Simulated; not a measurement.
Single-point calculation, with input and output: Al4O

System: Al4O (slab, 5 atoms in the cell).
Method: DFT, PBE, plane waves, PAW, PAW set soft_1, no spin polarisation.

The structure derives from an entry of the Crystallography Open Database. Figures and captions count atoms from 1; the log counts them from 0 in places.

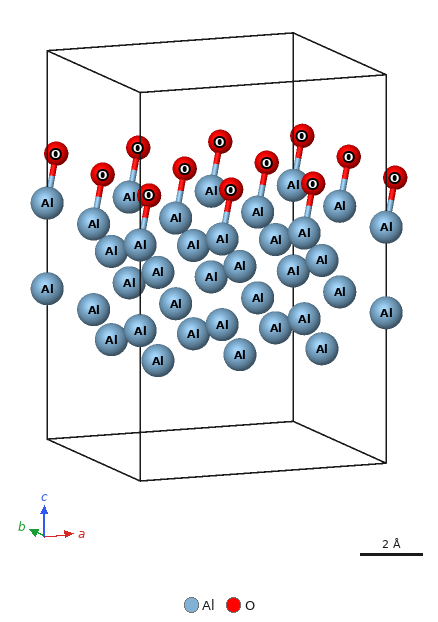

The structure as given in the input (ball-and-stick view of the 3 × 2 repeat of the cell, with the vacuum cut short, seen slightly off an axis). An atom can appear more than once, as a periodic image.

The input
```yaml
crystal:
  lattice:
    - [2.8567582918, 0.0, 0.0]
    - [0.0, 4.0400663207, 0.0]
    - [0.0, 0.0, 19.7432786975]
  atoms:
    - { symbol: Al, position: [0.5, 0.5, 0.2026005944] }
    - { symbol: Al, position: [0.0, 0.0, 0.2749482105] }
    - { symbol: Al, position: [0.5, 0.5, 0.3495466415] }
    - { symbol: Al, position: [0.0, 0.0, 0.417523291] }
    - { symbol: O, position: [0.1666666667, 0.1, 0.4947773263] }
basis:
  ecutwfc: 420
kpoints:
  mp_grid: { grid: [9, 7, 1] }
hamiltonian:
  xc: pbe
  pseudopotentials: { kind: paw, paw: { folder: soft_1 } }
scf:
  occupations: { method: gaussian, width: 0.1 }
  n_extra_bands: 32
output:
  forces: true
  eigenvalues: true
efield:
  axis: 3
  dipole_correction: true
  ramp_width: 0.04
```

Run as:
```bash
dft run input.yaml --threads 1 --pin off --max-ram 3072MiB --backend cpu --events-out ev --progress --plain --runs-dir out
```

Output
```
scf.n_extra_bands = 32 over 9 filled bands (N_el = 18.0): the run solves 41 bands
Engine: dft, aarch64-unknown-linux-gnu
Pseudopotentials: kind: paw
Pseudopotential: Al, paw, valence charge 3, recommended cutoff 420 eV (normal), [file]
Pseudopotential: O, paw, valence charge 6, recommended cutoff 420 eV (normal), [file]
Functional definition: PBE
  parameter kappa = 0.804
  parameter beta = 0.06672455060314922
  exchange = pbe_x(kappa = kappa, mu = beta*pi^2/3)
  correlation = pbe_c(beta = beta)
Crystal: 5 atoms, lattice volume = 227.867 Å³
Basis set: ecut = 420 eV, 4481 PW (Γ), exchange–correlation on 40×60×270 points (8 copies of the dense FFT grid, shifted against one another)
Bands: 41, of which v1, the nominal top of the filled ones, is band 9 counted from 1 (8 counted from 0)
Symmetry: 1 space group operations
Space group: P1 (ITA 1), of the structure as read, at distance tolerance 6.1e-5 Å
k-points: 32 of 63 (time reversal used)
Non-local potential: Al, projectors of the file, l = 0: 2, l = 1: 2, l = 2: 1
Non-local potential: O, projectors of the file, l = 0: 2, l = 1: 2, l = 2: 1
PAW form: soft (Blöchl's): semilocal exchange-correlation on the pseudo side does not see the compensation charge
PAW one-centre angular grid: Al, 110 points (default); XC on 64 Gauss nodes
PAW one-centre angular grid: O, 110 points (default); XC on 64 Gauss nodes
Initial density: superposition of atomic densities (neutral atoms: chi_scale 0, normalization atom)
Initial wavefunctions: pseudopotential atomic-orbital guess
Functional: x = pbe(κ = 0.804, μ = 0.2195149727645171), c = pbe(β = 0.06672455060314922)
SCF iter   1: F=—  HF=-2718.932290 eV  |F-HF|=—  |Δ(HF+E_count)|=         —  Δρ=6.80e-2  dr2=3.03e1  ethr=3.10e-3  p=-0.000 e·Å  D=-2.71e-7 V/Å  ΔV_dip=0.00 eV  dr2_dipole=1.12e1  V_vac-E_F(+/−)=7.03/7.03 eV  ⟨swp⟩=7.3  Hψ=7839  notcnv=0  defer=595
efield: sawtooth ramp at fractional position 0.8287 (placed from the atoms, in the widest stretch of the axis that holds none; the zero of the levels goes with the place), width 0.0400; the density the first Hamiltonian is built on has a dipole p = -0.000 e·Å; the dipole correction subtracts the counter field D = -2.71e-7 V/Å, which shifts the + side's vacuum level by +0.00 eV against the − side's; the planar-averaged density in the ramp window peaks in size at 3.8e-7 e/Å³
preconditioner: auto → LDOS  [insulator: Δε(μ)=0.121 eV  Ē_g=14.552 eV  σ=0.100 eV  W_gap=0.60  n_scr=20 (ndim 8)  ℏωp=9.8 eV  f_vac=0.511  D(μ)=1.72/eV (n_scr^D=6)  ε∞_Penn≈1.5  β→1.0]
SCF iter   2: F=—  HF=-2768.153391 eV  |F-HF|=—  |Δ(HF+E_count)|=    4.92e1  Δρ=2.35e-1  dr2=7.05e2  ethr=3.10e-3  p=-1.130 e·Å  D=-8.97e-1 V/Å  ΔV_dip=17.72 eV  dr2_dipole=4.13e2  V_vac-E_F(+/−)=16.15/-1.57 eV  ⟨swp⟩=4.5  Hψ=2801  notcnv=0  defer=831  recentre
SCF iter   3: F=—  HF=-2716.605260 eV  |F-HF|=—  |Δ(HF+E_count)|=    5.15e1  Δρ=4.04e-2  dr2=1.85e1  ethr=3.10e-3  p=-0.040 e·Å  D=-3.19e-2 V/Å  ΔV_dip=0.63 eV  dr2_dipole=8.18e0  V_vac-E_F(+/−)=7.07/6.45 eV  ⟨swp⟩=3.0  Hψ=2527  notcnv=0  defer=830
SCF iter   4: F=—  HF=-2714.761282 eV  |F-HF|=—  |Δ(HF+E_count)|=    1.84e0  Δρ=1.05e-2  dr2=1.43e0  ethr=3.10e-3  p=-0.061 e·Å  D=-4.85e-2 V/Å  ΔV_dip=0.96 eV  dr2_dipole=1.05e0  V_vac-E_F(+/−)=8.72/7.76 eV  ⟨swp⟩=2.4  Hψ=1963  notcnv=0  defer=842
SCF iter   5: F=—  HF=-2714.592921 eV  |F-HF|=—  |Δ(HF+E_count)|=   1.68e-1  Δρ=7.53e-3  dr2=3.59e-1  ethr=3.10e-3  p=-0.151 e·Å  D=-1.20e-1 V/Å  ΔV_dip=2.37 eV  dr2_dipole=2.69e-1  V_vac-E_F(+/−)=8.93/6.55 eV  ⟨swp⟩=1.5  Hψ=1601  notcnv=0  defer=834
SCF iter   6: F=—  HF=-2714.511166 eV  |F-HF|=—  |Δ(HF+E_count)|=   8.18e-2  Δρ=3.94e-3  dr2=3.93e-2  ethr=1.99e-3  p=-0.346 e·Å  D=-2.75e-1 V/Å  ΔV_dip=5.42 eV  dr2_dipole=3.78e-3  V_vac-E_F(+/−)=9.19/3.77 eV  ⟨swp⟩=3.2  Hψ=1155  notcnv=0  defer=837
SCF iter   7: F=—  HF=-2714.508840 eV  |F-HF|=—  |Δ(HF+E_count)|=   2.33e-3  Δρ=9.33e-4  dr2=7.17e-3  ethr=2.18e-4  p=-0.333 e·Å  D=-2.64e-1 V/Å  ΔV_dip=5.22 eV  dr2_dipole=2.42e-3  V_vac-E_F(+/−)=9.21/3.99 eV  ⟨swp⟩=1.7  Hψ=701  notcnv=0  defer=840
SCF iter   8: F=—  HF=-2714.508931 eV  |F-HF|=—  |Δ(HF+E_count)|=   9.17e-5  Δρ=1.32e-4  dr2=1.21e-4  ethr=3.98e-5  p=-0.337 e·Å  D=-2.67e-1 V/Å  ΔV_dip=5.28 eV  dr2_dipole=3.28e-5  V_vac-E_F(+/−)=9.19/3.92 eV  ⟨swp⟩=2.2  Hψ=639  notcnv=0  defer=841
SCF iter   9: F=—  HF=-2714.508924 eV  |F-HF|=—  |Δ(HF+E_count)|=   6.98e-6  Δρ=5.22e-5  dr2=3.49e-5  ethr=6.71e-7  p=-0.336 e·Å  D=-2.67e-1 V/Å  ΔV_dip=5.27 eV  dr2_dipole=2.17e-5  V_vac-E_F(+/−)=9.19/3.92 eV  ⟨swp⟩=2.3  Hψ=871  notcnv=0  defer=838
SCF iter  10: F=—  HF=-2714.508919 eV  |F-HF|=—  |Δ(HF+E_count)|=   5.08e-6  Δρ=3.94e-5  dr2=1.58e-5  ethr=1.94e-7  p=-0.336 e·Å  D=-2.67e-1 V/Å  ΔV_dip=5.26 eV  dr2_dipole=6.04e-6  V_vac-E_F(+/−)=9.19/3.93 eV  ⟨swp⟩=1.3  Hψ=1118  notcnv=0  defer=840
SCF iter  11: F=—  HF=-2714.508920 eV  |F-HF|=—  |Δ(HF+E_count)|=   8.56e-7  Δρ=3.07e-5  dr2=9.10e-6  ethr=8.79e-8  p=-0.335 e·Å  D=-2.66e-1 V/Å  ΔV_dip=5.26 eV  dr2_dipole=3.23e-6  V_vac-E_F(+/−)=9.19/3.93 eV  ⟨swp⟩=1.2  Hψ=595  notcnv=0  defer=840
SCF iter  12: F=—  HF=-2714.508920 eV  |F-HF|=—  |Δ(HF+E_count)|=   1.84e-7  Δρ=1.27e-5  dr2=1.64e-6  ethr=5.06e-8  p=-0.335 e·Å  D=-2.66e-1 V/Å  ΔV_dip=5.26 eV  dr2_dipole=5.72e-7  V_vac-E_F(+/−)=9.19/3.93 eV  ⟨swp⟩=1.0  Hψ=497  notcnv=0  defer=840
SCF iter  13: F=-2714.508920 eV  HF=-2714.508920 eV  |F-HF|=9.67e-8  |Δ(HF+E_count)|=   4.71e-8  Δρ=2.24e-6  dr2=7.38e-8  ethr=5.56e-10  p=-0.335 e·Å  D=-2.66e-1 V/Å  ΔV_dip=5.26 eV  dr2_dipole=2.82e-8  V_vac-E_F(+/−)=9.19/3.93 eV  ⟨swp⟩=22.4  Hψ=14666  notcnv=0
SCF 1 converged in 13 iterations: F = -2714.508920 eV  dr2 = 7.38e-8
  greatest PAW one-centre occupation: 0.882 electrons in one spin orbital (limit 2), on the O atom at site 4 (counted from 0), in its partial waves of l = 0
```

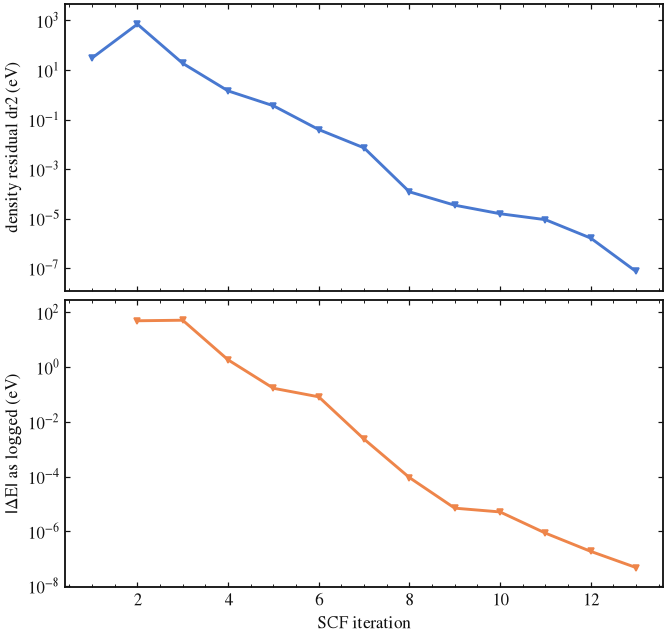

Convergence of the self-consistent field: density residual dr2 and size of the energy change against the SCF iteration. The residual comes down, with one marked jump up, by a factor of about 25, at step 2.

```
SCF converged after 13 iterations
Free energy (F): -2714.508920 eV
Harris-Foulkes:  -2714.508920 eV  (|F-HF|=9.67e-8)
Internal energy: -2714.497685 eV  (E = F + TS)
E sigma→0 (E₀):  -2714.503302 eV
Entropy (-TS):   -0.011235 eV (-2.247 meV/atom)
Fermi energy:    -2.077678 eV
Dipole field:    D = -0.266534 V/Å  (p = -0.335639 e·Å, saw-weighted, corrected)
Work function:   Φ+ = 9.1918 eV   Φ− = 3.9295 eV
Levels:          The Fermi level and band energies are counted from a zero that moves with the ramp; work functions are not
--- Per-component energies (eV) ---
  E_band       = -121.050412
  E_kinetic    = 250.226454
  E_local      = -3645.627228  (includes V_loc(G=0)·N_el)
  E_nonlocal   = 93.382489
  E_hartree    = 1718.185488
  E_xc         = -217.991325
  E_vxc        = -201.971025  (∫ρ·V_xc dr)
  E_paw        = -2039.180144  (= ΣΔE_a)
  E_vpaw       = -55.758041  (= ΣTr[D̂ρ^β])
  E_aug_tail   = 0.000719  (compensation charges beyond the density's cutoff)
  E_efield     = 0.044730  (sawtooth field / dipole correction)
  E_vefield    = 2.331803  (∫n·V_field dr)
  E_ewald      = 1126.461133
  E_smearing   = -0.011235  (= −TS)
  E_closure    = -0.000000  (closes the sum)
  Σ components = -2714.508920   (vs F -2714.508920, Δ=0.00e0)
--- Forces (eV/Å), atoms counted from 1 ---
  atom   1  Al     0.00062529     0.07248434     0.39984414
  atom   2  Al     0.01515337     0.05009188    -0.24069586
  atom   3  Al    -0.02103057     0.01606527    -0.22515322
  atom   4  Al    -1.19186397    -0.38447082     0.06337707
  atom   5  O      1.19711849     0.24582193     0.00261035
  max |Σ_I F_I| component: 1.75e-5 eV/Å
--- Band table (eV; the first three rows and the last of 32) ---
  k-point 0: bands = ["-18.4642", "-12.1609", "-9.5194", "-6.0074", "-4.1587", "-3.9094", "-3.1223", "-2.5166", "-1.9904", "-1.7145", "-1.2066", "0.3893", "1.5096", "2.3527", "2.9776", "3.9707", "4.4295", "4.8519", "5.7136", "6.5337", "6.7118", "7.1343", "7.1942", "7.5410", "8.4898", "9.3832", "9.6842", "9.9113", "10.3870", "10.5138", "11.3815", "11.5236", "11.6495", "12.0868", "12.4192", "12.9408", "13.1396", "13.3902", "13.7748", "13.9112", "14.0641"]
  k-point 1: bands = ["-18.4583", "-11.9794", "-9.3504", "-5.9180", "-5.7436", "-3.8793", "-3.6031", "-2.5207", "-1.9714", "-1.3043", "-0.5693", "1.0161", "1.6699", "2.1925", "3.0764", "4.4984", "4.6137", "5.1332", "5.7870", "6.1763", "6.8809", "7.2489", "7.3324", "7.9823", "8.6630", "9.1641", "9.4098", "9.7139", "9.8918", "10.0954", "10.4285", "11.2686", "11.6644", "12.2714", "12.5155", "12.6548", "12.9137", "13.5267", "13.6330", "13.8358", "14.1297"]
  k-point 2: bands = ["-18.4449", "-11.4364", "-8.8649", "-7.6309", "-5.7700", "-4.8637", "-3.8376", "-3.0003", "-1.9667", "-1.1754", "-0.1866", "2.2025", "2.3088", "2.8556", "3.8966", "4.7546", "5.0607", "5.5104", "6.1024", "6.5774", "7.2830", "7.4986", "7.7651", "7.9144", "8.3456", "8.3768", "9.1682", "9.3055", "9.8575", "9.9896", "10.1939", "10.6302", "11.3178", "11.4128", "11.5345", "12.1538", "12.6008", "13.0250", "13.2368", "13.4460", "13.8498"]
  k-point 31: bands = ["-18.0386", "-8.5001", "-6.6320", "-6.0445", "-4.7411", "-3.9996", "-3.2402", "-2.8204", "-2.2364", "-1.7235", "-0.5454", "0.0827", "0.3712", "1.8441", "2.0631", "2.7860", "3.6853", "4.0783", "4.5024", "5.2479", "5.5211", "6.3940", "6.7741", "7.2562", "7.4334", "8.0266", "8.6504", "8.7910", "9.6304", "9.9018", "10.3852", "10.6678", "10.7336", "11.5202", "11.8694", "12.1450", "12.5746", "12.7701", "13.0405", "13.1122", "13.7614"]
```

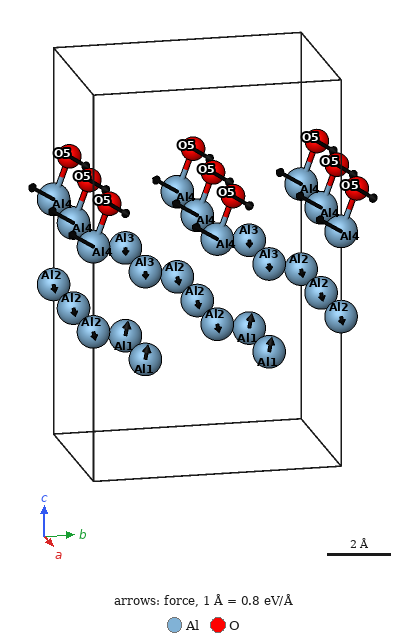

Forces on the atoms as black arrows (ball-and-stick view of the 2 × 2 repeat of the cell, with the vacuum cut short, seen slightly off an axis; atoms are numbered from 1 in the order of the input). The largest act on Al4 (1.25 eV/Å); O5 (1.22 eV/Å); Al1 (0.41 eV/Å). The geometry is not a stationary point of this energy.

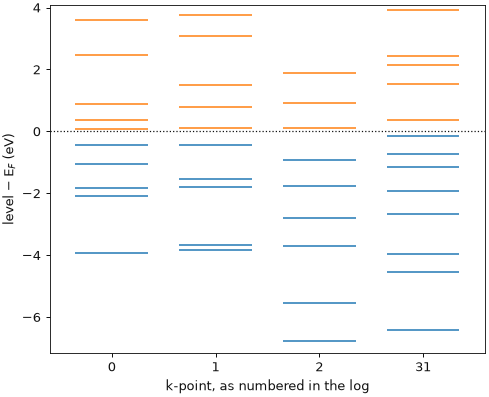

Kohn–Sham levels near the Fermi level (dotted) at the few k-points that the log prints; levels within 0.02 eV of each other stand side by side. The system is metallic on the full mesh.

Results in brief

- outcome: converged
- electrons treated: 18
- free energy: −2714.5089 eV
- Fermi energy: −2.078 eV
- gap on the k-point mesh: none (metallic)
- largest force (length of the vector): 1.254 eV/Å
- hardware: 1 thread of Arm Neoverse V2, 24 GiB of memory available, shared host
- wall time: 24 s
- peak memory: 0.52 GiB

Settings chosen away from the usual ones: scf.n_extra_bands set to 32.
